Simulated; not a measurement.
# Which magnetic order has the lowest energy in YTiO₃?

YTiO₃, orthorhombic, space group Pnma (No. 62), with a = 5.690 Å, b = 7.613 Å and c = 5.338 Å. Several collinear patterns were run to self-consistency, and a Heisenberg model was made from the exchange couplings of one of them. Level: PBEsol+U, with U = 3 eV on Ti d.

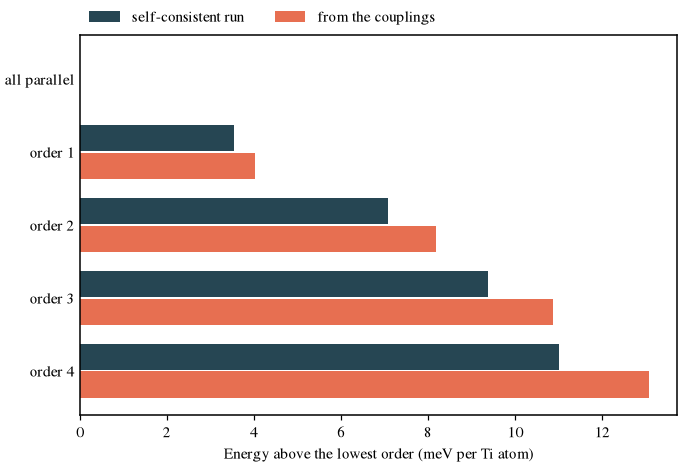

The table tells how many Ti neighbours at a given distance are antiparallel, on average over the atoms, for the strongest couplings that tell these orders apart (J in meV). Turning one neighbour from parallel to antiparallel adds 2J to the energy per atom. Other couplings, not listed, change the energies by up to 0.76 meV.

```
       order  of 2 at 3.81 Å (J = 0.96)  of 4 at 3.90 Å (J = 1.56)  self-consistent (meV)  from couplings (meV)
all parallel                          0                          0                   0.00                  0.00
     order 1                          2                          0                   3.54                  4.03
     order 2                          1                          2                   7.08                  8.18
     order 3                          2                          2                   9.38                  10.9
     order 4                          0                          4                   11.0                  13.1
```

Of the five collinear orders, the one with all moments parallel is lowest. Order 4 costs the most, 11.0 meV. Other patterns weren't tried. The couplings, taken from small rotations in the lowest state, give these energies only roughly: they are off by up to 2.07 meV. The measured Curie temperature is about 30 K (arXiv:0708.1702).

Values given without a source come from calculations.

Wall times of the underlying runs (PBEsol+U, spin-polarised, YTiO3, cutoff 420 eV), all on 1 × NVIDIA GB200 (shared by up to 2 runs) with 32 threads of Arm Neoverse V2, shared host:

| run | atoms | k-mesh | runs | wall time |
| --- | --- | --- | --- | --- |
| SCF | 20 | 6×4×6 | 3 | 3.5 to 24 s each |
| SCF | 40 | 3×4×6 | 2 | 5.7 to 7.1 s each |
| SCF, exchange couplings and bands, from a saved state | 20 | 6×4×6 | 1 | 2.9 min |

Each time is that of one step. Some steps read the files of earlier runs, which need not all be listed here.
